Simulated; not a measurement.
# How NMR lines of Na₃FeCPO₇ move with temperature

Na₃FeCPO₇, monoclinic, space group P2₁/m (No. 11). Each Fe ion has spin 2; the little of its spin density that sits at the other nuclei shifts their NMR lines. That density was computed with PBEsol (U = 4 eV on Fe), relaxed atoms and all moments parallel, and scaled down to the polarisation that a field gives above the ordering temperature, as S(S + 1)/(T − θ), with θ set to zero, which leaves the size of the shifts rough.

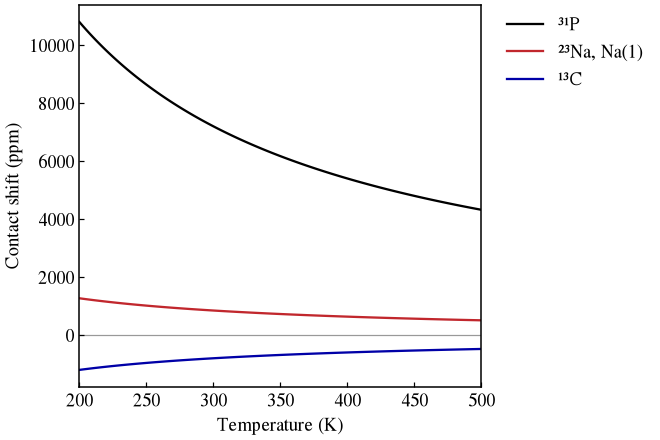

Of the nuclei drawn, P shifts most, from 9820 ppm at 220 K to 4500 ppm at 480 K. That doubling the temperature halves each shift follows from θ = 0 (Curie's law). O is not drawn. Where the shift is negative, as on C, the spin density at the nucleus points against the moments. A line that moves so with temperature is how one tells a paramagnetic shift from an ordinary chemical shift, which hardly moves. Orbital shifts and those from an anisotropic g aren't included. The moment is taken as spin alone, though Fe in this state can carry an orbital part.

Measured cost: 45 s on 8 threads of Arm Neoverse V1, shared host (SCF and fields at the nuclei, PBEsol+U, spin-polarised, Na3FePCO7, 26 atoms, k-mesh 5×4×3, cutoff 420 eV).
